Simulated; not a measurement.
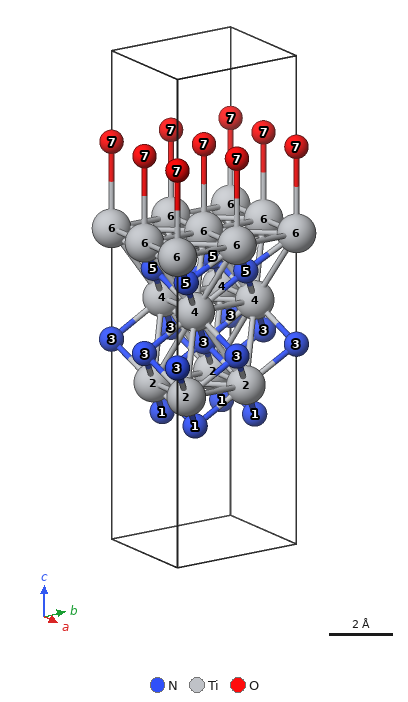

**Figure 1.** The input geometry (ball-and-stick view of the 2 × 2 repeat of the cell, with the vacuum cut short, seen slightly off an axis; atoms are numbered from 1 in the order of the input). An atom can appear more than once, as a periodic image.

**Single-point calculation, with input and output: Ti3N3O (part 1 of 2)**

The run: single-point calculation of Ti3N3O (slab, 7 atoms in the cell). Method and program: DFT PBE, scalar-relativistic, plane waves, PAW, PAW set soft_1, spin-polarised.

The structure derives from an entry of the Crystallography Open Database. Figures and captions count atoms from 1; the log counts them from 0 in places.

## The input
```yaml
crystal:
  lattice:
    - [3.0028555065, 0.0, 0.0]
    - [-1.5014277533, 2.6005491526, 0.0]
    - [0.0, 0.0, 23.0541471875]
  atoms:
    - { symbol: "N", position: [0.3333333333, 0.6666666667, 0.1735045746] }
    - { symbol: Ti, position: [0.6666666667, 0.3333333333, 0.2266798501] }
    - { symbol: "N", position: [0.0, 0.0, 0.2798551255] }
    - { symbol: Ti, position: [0.3333333333, 0.6666666667, 0.3342486897] }
    - { symbol: "N", position: [0.6666666667, 0.3333333333, 0.3877458571] }
    - { symbol: Ti, position: [0.0, 0.0, 0.4361101326] }
    - { symbol: O, position: [0.0, 0.0, 0.5579970963], spin: 2.0 }
basis:
  ecutwfc: 420
kpoints:
  mp_grid: { grid: [9, 9, 1] }
hamiltonian:
  xc: pbe
  pseudopotentials: { kind: paw, paw: { folder: soft_1 } }
scf:
  occupations: { method: gaussian, width: 0.1 }
output:
  forces: true
  eigenvalues: true
  populations: true
magnetization:
  spin_polarized: true
efield:
  axis: 3
  dipole_correction: true
  ramp_width: 0.04
```

Machine: 2 threads of Arm Neoverse N1, 98 GiB of memory available, shared host.

Command:
```bash
dft run input.yaml --threads 2 --pin off --max-ram 6144MiB --backend cpu --events-out ev --progress --plain --runs-dir out
```

## What the program printed
```
Engine: dft, aarch64-unknown-linux-gnu
Pseudopotentials: kind: paw
Pseudopotential: N, paw, valence charge 5, recommended cutoff 420 eV (normal), [file]
Pseudopotential: Ti, paw, valence charge 12, recommended cutoff 420 eV (normal), [file]
Pseudopotential: O, paw, valence charge 6, recommended cutoff 420 eV (normal), [file]
Functional definition: PBE
  parameter kappa = 0.804
  parameter beta = 0.06672455060314922
  exchange = pbe_x(kappa = kappa, mu = beta*pi^2/3)
  correlation = pbe_c(beta = beta)
Crystal: 7 atoms, lattice volume = 180.032 Å³
Basis set: ecut = 420 eV, 3413 PW (Γ), exchange–correlation on 48×48×320 points (8 copies of the dense FFT grid, shifted against one another)
Bands: 37, of which v1, the nominal top of the filled ones, is band 29 counted from 1 (28 counted from 0)
Symmetry: 6 space group operations
k-points: 12 of 81 (time reversal used)
Non-local potential: N, projectors of the file, l = 0: 2, l = 1: 2, l = 2: 1
Non-local potential: Ti, projectors of the file, l = 0: 3, l = 1: 2, l = 2: 3, l = 3: 1
Non-local potential: O, projectors of the file, l = 0: 2, l = 1: 2, l = 2: 1
PAW form: soft (Blöchl's): semilocal exchange-correlation on the pseudo side does not see the compensation charge
PAW one-centre angular grid: N, 110 points (default); XC on 64 Gauss nodes
PAW one-centre angular grid: Ti, 590 points (default); XC on 64 Gauss nodes
PAW one-centre angular grid: O, 110 points (default); XC on 64 Gauss nodes
Initial density: superposition of atomic densities (neutral atoms: chi_scale 0, normalization atom)
Starting moments: Σ|m| = 2 μB on 1 of 7 sites
Initial wavefunctions: pseudopotential atomic-orbital guess
Functional: x = pbe(κ = 0.804, μ = 0.2195149727645171), c = pbe(β = 0.06672455060314922)
SCF iter   1: F=—  HF=-9228.024327 eV  |F-HF|=—  |Δ(HF+E_count)|=         —  Δρ=6.13e-2 (↑6.11e-2 ↓6.13e-2)  dr2=7.07e1  dr2_m=6.70e-2  M=1.647 μB ∫|m|=1.881 μB  β_m=1.00  ethr=3.10e-3  p=0.000 e·Å  D=1.81e-7 V/Å  ΔV_dip=-0.00 eV  dr2_dipole=1.80e1  V_vac-E_F(+/−)=8.02/8.02 eV  ⟨swp⟩=7.9  Hψ=4401  notcnv=0
Mixer restart at iter 1: flushing history
efield: sawtooth ramp at fractional position 0.8458 (placed from the atoms, in the widest stretch of the axis that holds none; the zero of the levels goes with the place), width 0.0400; the density the first Hamiltonian is built on has a dipole p = 0.000 e·Å; the dipole correction subtracts the counter field D = 1.81e-7 V/Å, which shifts the + side's vacuum level by -0.00 eV against the − side's; the planar-averaged density in the ramp window peaks in size at 2.5e-6 e/Å³
preconditioner: auto → LDOS  [metal: Δε(μ)=0.028 eV  Ē_g=9.568 eV  σ=0.100 eV  W_gap=0.15  n_scr=16 (ndim 8)  ℏωp=15.9 eV  f_vac=0.506  D(μ)=4.70/eV (n_scr^D=14)]
spin=Collinear: LDOS preconditioning applied to the charge; magnetization (m = ρ↑ − ρ↓) channel mixes plain (no charge-response kernel on spin).
SCF iter   2: F=—  HF=-9221.896706 eV  |F-HF|=—  |Δ(HF+E_count)|=    6.13e0  Δρ=3.39e-2 (↑3.12e-2 ↓3.39e-2)  dr2=1.94e1  dr2_m=8.64e-2  M=1.361 μB ∫|m|=1.787 μB  β_m=0.29  ethr=3.10e-3  p=0.112 e·Å  D=1.13e-1 V/Å  ΔV_dip=-2.61 eV  dr2_dipole=7.22e-1  V_vac-E_F(+/−)=7.82/10.42 eV  ⟨swp⟩=4.4  Hψ=2244  notcnv=0  defer=63
density mixer auto → msr1: a metal under ldos (density of states about μ 1.92 of a free-electron gas's, 16 screened modes)
SCF iter   3: F=—  HF=-9220.510935 eV  |F-HF|=—  |Δ(HF+E_count)|=    1.39e0  Δρ=1.70e-2 (↑1.42e-2 ↓1.70e-2)  dr2=5.06e0  dr2_m=6.38e-2  M=1.382 μB ∫|m|=1.825 μB  β_m=0.38  ethr=3.10e-3  p=0.049 e·Å  D=4.88e-2 V/Å  ΔV_dip=-1.12 eV  dr2_dipole=6.40e-1  V_vac-E_F(+/−)=8.13/9.25 eV  ⟨swp⟩=3.0  Hψ=1588  notcnv=0  defer=65
SCF iter   4: F=—  HF=-9220.223410 eV  |F-HF|=—  |Δ(HF+E_count)|=   2.88e-1  Δρ=8.57e-3 (↑7.12e-3 ↓8.57e-3)  dr2=7.87e-1  dr2_m=1.66e-2  M=1.410 μB ∫|m|=1.852 μB  β_m=0.37  ethr=3.10e-3  p=0.024 e·Å  D=2.41e-2 V/Å  ΔV_dip=-0.56 eV  dr2_dipole=4.67e-2  V_vac-E_F(+/−)=8.29/8.84 eV  ⟨swp⟩=3.1  Hψ=1492  notcnv=0  defer=55
SCF iter   5: F=—  HF=-9220.154426 eV  |F-HF|=—  |Δ(HF+E_count)|=   6.90e-2  Δρ=5.08e-3 (↑4.73e-3 ↓5.08e-3)  dr2=8.95e-1  dr2_m=4.43e-3  M=1.432 μB ∫|m|=1.845 μB  β_m=0.44  ethr=1.38e-3  p=0.013 e·Å  D=1.26e-2 V/Å  ΔV_dip=-0.29 eV  dr2_dipole=2.71e-1  V_vac-E_F(+/−)=8.36/8.65 eV  ⟨swp⟩=2.6  Hψ=1399  notcnv=0  defer=56
SCF iter   6: F=—  HF=-9220.170766 eV  |F-HF|=—  |Δ(HF+E_count)|=   1.63e-2  Δρ=4.84e-3 (↑4.84e-3 ↓4.51e-3)  dr2=1.19e0  dr2_m=2.87e-3  M=1.386 μB ∫|m|=1.880 μB  β_m=0.48  ethr=1.38e-3  p=-0.012 e·Å  D=-1.20e-2 V/Å  ΔV_dip=0.28 eV  dr2_dipole=4.65e-1  V_vac-E_F(+/−)=8.48/8.20 eV  ⟨swp⟩=2.1  Hψ=1193  notcnv=0  defer=55
SCF iter   7: F=—  HF=-9220.151867 eV  |F-HF|=—  |Δ(HF+E_count)|=   1.89e-2  Δρ=2.98e-3 (↑2.98e-3 ↓2.73e-3)  dr2=4.24e-1  dr2_m=9.08e-4  M=1.388 μB ∫|m|=1.878 μB  β_m=0.45  ethr=1.38e-3  p=-0.009 e·Å  D=-9.36e-3 V/Å  ΔV_dip=0.22 eV  dr2_dipole=1.64e-1  V_vac-E_F(+/−)=8.43/8.22 eV  ⟨swp⟩=1.9  Hψ=1050  notcnv=0  defer=54
SCF iter   8: F=—  HF=-9220.142146 eV  |F-HF|=—  |Δ(HF+E_count)|=   9.72e-3  Δρ=5.28e-4 (↑4.43e-4 ↓5.28e-4)  dr2=3.80e-3  dr2_m=5.58e-5  M=1.395 μB ∫|m|=1.874 μB  β_m=0.71  ethr=7.44e-4  p=-0.006 e·Å  D=-5.85e-3 V/Å  ΔV_dip=0.13 eV  dr2_dipole=2.56e-4  V_vac-E_F(+/−)=8.40/8.26 eV  ⟨swp⟩=1.8  Hψ=982  notcnv=0  defer=54
SCF iter   9: F=—  HF=-9220.142544 eV  |F-HF|=—  |Δ(HF+E_count)|=   3.98e-4  Δρ=3.62e-4 (↑3.62e-4 ↓3.62e-4)  dr2=2.82e-3  dr2_m=2.09e-5  M=1.387 μB ∫|m|=1.878 μB  β_m=0.69  ethr=6.67e-6  p=-0.005 e·Å  D=-5.39e-3 V/Å  ΔV_dip=0.12 eV  dr2_dipole=6.86e-4  V_vac-E_F(+/−)=8.39/8.26 eV  ⟨swp⟩=2.3  Hψ=1436  notcnv=0  defer=54
SCF iter  10: F=—  HF=-9220.142500 eV  |F-HF|=—  |Δ(HF+E_count)|=   4.39e-5  Δρ=1.52e-4 (↑1.52e-4 ↓1.22e-4)  dr2=5.00e-4  dr2_m=1.10e-5  M=1.382 μB ∫|m|=1.883 μB  β_m=0.84  ethr=4.95e-6  p=-0.006 e·Å  D=-5.95e-3 V/Å  ΔV_dip=0.14 eV  dr2_dipole=1.43e-4  V_vac-E_F(+/−)=8.39/8.25 eV  ⟨swp⟩=1.2  Hψ=895  notcnv=0  defer=54
SCF iter  11: F=—  HF=-9220.142506 eV  |F-HF|=—  |Δ(HF+E_count)|=   6.17e-6  Δρ=1.24e-4 (↑5.21e-5 ↓1.24e-4)  dr2=2.30e-4  dr2_m=6.05e-6  M=1.378 μB ∫|m|=1.885 μB  β_m=0.72  ethr=8.76e-7  p=-0.006 e·Å  D=-5.76e-3 V/Å  ΔV_dip=0.13 eV  dr2_dipole=1.32e-4  V_vac-E_F(+/−)=8.38/8.25 eV  ⟨swp⟩=2.0  Hψ=1179  notcnv=0  defer=54
SCF iter  12: F=—  HF=-9220.142510 eV  |F-HF|=—  |Δ(HF+E_count)|=   4.27e-6  Δρ=5.49e-5 (↑4.14e-5 ↓5.49e-5)  dr2=6.87e-5  dr2_m=1.56e-6  M=1.377 μB ∫|m|=1.888 μB  β_m=0.72  ethr=4.04e-7  p=-0.006 e·Å  D=-5.90e-3 V/Å  ΔV_dip=0.14 eV  dr2_dipole=2.75e-5  V_vac-E_F(+/−)=8.39/8.25 eV  ⟨swp⟩=1.7  Hψ=936  notcnv=0  defer=54
SCF iter  13: F=—  HF=-9220.142513 eV  |F-HF|=—  |Δ(HF+E_count)|=   2.73e-6  Δρ=2.98e-5 (↑2.98e-5 ↓2.83e-5)  dr2=3.61e-6  dr2_m=1.17e-6  M=1.376 μB ∫|m|=1.891 μB  β_m=0.86  ethr=1.21e-7  p=-0.006 e·Å  D=-6.01e-3 V/Å  ΔV_dip=0.14 eV  dr2_dipole=1.84e-6  V_vac-E_F(+/−)=8.39/8.25 eV  ⟨swp⟩=2.0  Hψ=1098  notcnv=0  defer=54
SCF iter  14: F=—  HF=-9220.142515 eV  |F-HF|=—  |Δ(HF+E_count)|=   2.21e-6  Δρ=1.95e-5 (↑1.95e-5 ↓1.87e-5)  dr2=6.07e-6  dr2_m=2.12e-7  M=1.374 μB ∫|m|=1.894 μB  β_m=0.86  ethr=6.33e-9  p=-0.006 e·Å  D=-5.97e-3 V/Å  ΔV_dip=0.14 eV  dr2_dipole=2.81e-6  V_vac-E_F(+/−)=8.39/8.25 eV  ⟨swp⟩=2.7  Hψ=1596  notcnv=0  defer=54
SCF iter  15: F=—  HF=-9220.142515 eV  |F-HF|=—  |Δ(HF+E_count)|=   3.11e-7  Δρ=1.14e-5 (↑8.56e-6 ↓1.14e-5)  dr2=2.68e-6  dr2_m=7.68e-8  M=1.373 μB ∫|m|=1.895 μB  β_m=0.81  ethr=6.33e-9  p=-0.006 e·Å  D=-5.95e-3 V/Å  ΔV_dip=0.14 eV  dr2_dipole=1.47e-6  V_vac-E_F(+/−)=8.39/8.25 eV  ⟨swp⟩=2.1  Hψ=1087  notcnv=0  defer=54
SCF iter  16: F=—  HF=-9220.142516 eV  |F-HF|=—  |Δ(HF+E_count)|=   8.37e-8  Δρ=5.51e-6 (↑5.51e-6 ↓5.14e-6)  dr2=1.50e-7  dr2_m=1.95e-8  M=1.373 μB ∫|m|=1.895 μB  β_m=0.70  ethr=4.71e-9  p=-0.006 e·Å  D=-5.92e-3 V/Å  ΔV_dip=0.14 eV  dr2_dipole=4.25e-9  V_vac-E_F(+/−)=8.39/8.25 eV  ⟨swp⟩=1.7  Hψ=989  notcnv=0  defer=54
SCF iter  17: F=—  HF=-9220.142516 eV  |F-HF|=—  |Δ(HF+E_count)|=   1.41e-8  Δρ=3.36e-6 (↑2.98e-6 ↓3.36e-6)  dr2=3.42e-8  dr2_m=1.47e-8  M=1.373 μB ∫|m|=1.895 μB  β_m=0.83  ethr=1.75e-10  p=-0.006 e·Å  D=-5.92e-3 V/Å  ΔV_dip=0.14 eV  dr2_dipole=6.80e-9  V_vac-E_F(+/−)=8.39/8.25 eV  ⟨swp⟩=13.5  Hψ=4905  notcnv=0
SCF iter  18: F=—  HF=-9220.142516 eV  |F-HF|=—  |Δ(HF+E_count)|=   1.62e-8  Δρ=2.86e-6 (↑2.54e-6 ↓2.86e-6)  dr2=1.90e-8  dr2_m=9.06e-9  M=1.373 μB ∫|m|=1.895 μB  β_m=0.91  ethr=6.00e-11  p=-0.006 e·Å  D=-5.93e-3 V/Å  ΔV_dip=0.14 eV  dr2_dipole=6.72e-10  V_vac-E_F(+/−)=8.39/8.25 eV  ⟨swp⟩=4.0  Hψ=2327  notcnv=0
SCF iter  19: F=-9220.142516 eV  HF=-9220.142516 eV  |F-HF|=2.14e-9  |Δ(HF+E_count)|=   1.52e-8  Δρ=1.94e-6 (↑1.94e-6 ↓1.92e-6)  dr2=6.32e-9  dr2_m=4.97e-9  M=1.373 μB ∫|m|=1.895 μB  ethr=3.33e-11  p=-0.006 e·Å  D=-5.93e-3 V/Å  ΔV_dip=0.14 eV  dr2_dipole=1.45e-10  V_vac-E_F(+/−)=8.39/8.25 eV  ⟨swp⟩=4.0  Hψ=2495  notcnv=0
SCF 1 converged in 19 iterations: F = -9220.142516 eV  dr2 = 6.32e-9
  greatest PAW one-centre occupation: 0.999 electrons in one spin orbital (limit 2), on the Ti atom at site 1 (counted from 0), in its partial waves of l = 0
```

The PBE single point behind this (7 atoms in its input) took 34 s of wall time on 2 threads of Arm Neoverse N1. The machine was shared, so the time is rough. The program was a development build.
